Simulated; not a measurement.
# Hf: Eliashberg function

Hafnium (Hf) in the hexagonal space group P6₃/mmc, a = 3.205 Å and c = 5.074 Å. Computed with PBE: phonons by linear response on 4 × 4 × 2 wavevectors.

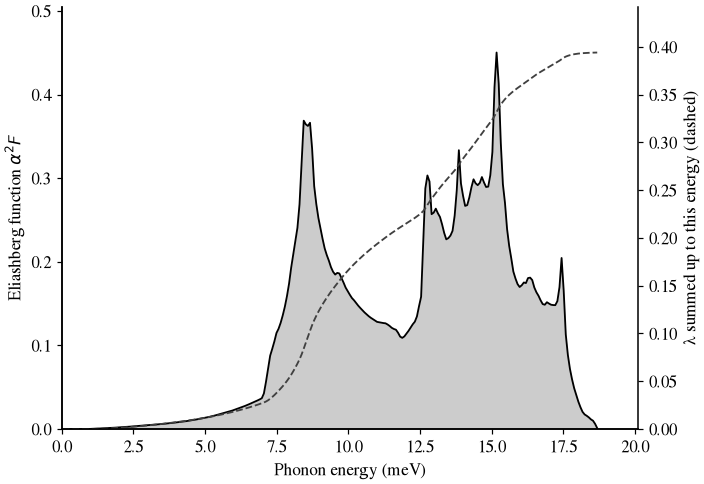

α²F counts the phonons at each energy, weighted by how strongly they scatter electrons at the Fermi level; λ is twice the integral of α²F(ω)/ω. The dashed line ends at λ = 0.39. Phonons under 11.2 meV supply half of it. The logarithmic mean of the phonon energies, weighted by the coupling, is 10.7 meV.

Spin–orbit coupling is left out; with Hf in the crystal it can change these values noticeably.

Cost of the run (DFPT phonons and electron-phonon coupling, PBE, Hf, 2 atoms, k-mesh 12×12×6, cutoff 680.3 eV, q-mesh 4×4×2): 3 min of wall time on 16 threads of Arm Neoverse V2, shared host.
